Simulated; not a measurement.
# Structure of AuTe₂

Calaverite (AuTe₂), trigonal, space group P3̄m1 (No. 164), a = 4.188 Å and c = 5.179 Å. The picture shows the structure after relaxing cell and atoms with r²SCAN.

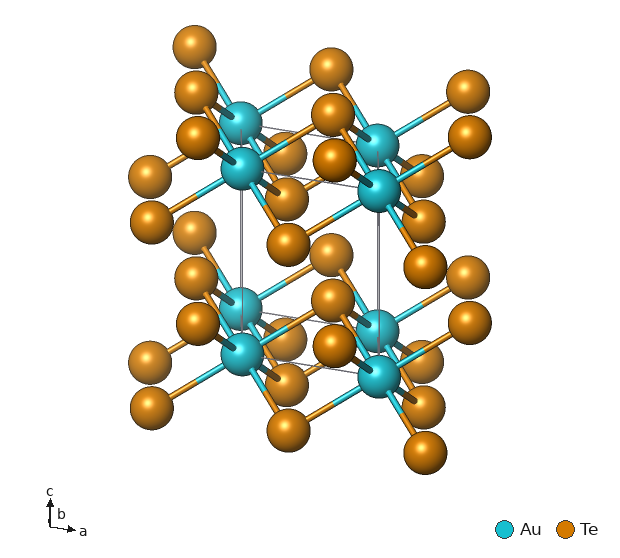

Thin lines mark the conventional cell. Atoms beyond the cell are drawn where they complete the neighbours of those inside.

**How many Te atoms surround each Au, and how are they arranged?** Six Te, at the corners of an octahedron, 2.84 Å away.

**And seen from Te: to which atoms is it bound?** To three Au.

**Which formula do these two numbers give?** Each Au has 6 bonds to Te and each Te has 3 to Au, so there are 6/3 = 2 Te for each Au: AuTe₂.

Cost of the run (cell relaxation, r2SCAN, Te2Au, 3 atoms, k-mesh 12×12×8, cutoff 500 eV): 29 s of wall time on 8 threads of Intel Xeon at 2.70GHz, shared host.
